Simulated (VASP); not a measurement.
# Structure of Fe₂As

Fe₂As in the tetragonal space group P4/nmm, a = 3.589 Å and c = 5.794 Å. Cell and atoms were relaxed with vdW-DF in VASP.

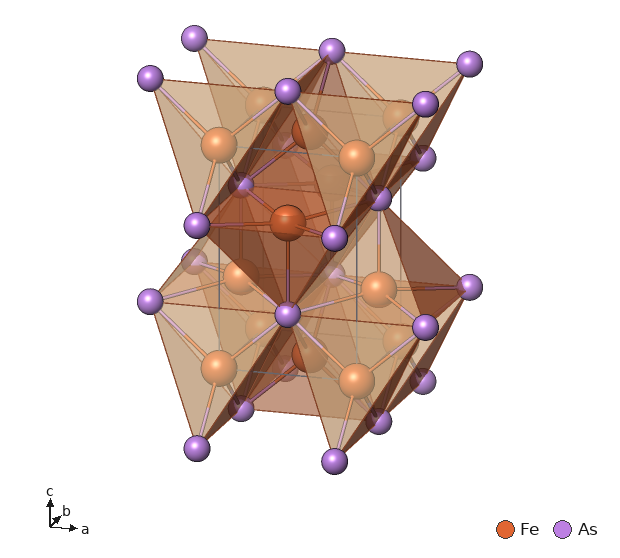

The Fe atoms sit inside the shaded polyhedra. The frame is the conventional cell. Atoms beyond the cell are drawn where they complete the neighbours of those inside.

Of the 4 Fe atoms in the cell, 2 have four As neighbours, 2.38 Å away, at the corners of a distorted tetrahedron. The other 2 have five As neighbours, one at 2.37 Å and four at 2.55 Å, at the corners of a distorted square pyramid. Each As is bound to nine Fe. The bonds link all atoms into one three-dimensional net.

With 2 formula units in a cell of 74.6 Å³ the density is 8.30 g/cm³. The relaxed cell's volume is 5.0 % smaller than the measured one.

Cost of the run (VASP, cell relaxation, vdW-DF-cx, spin-polarised, Fe2As, 6 atoms, k-mesh 7×7×5, cutoff 520 eV): 26 min of wall time on 8 MPI ranks of AMD EPYC 7R43 (Zen 3), shared host.
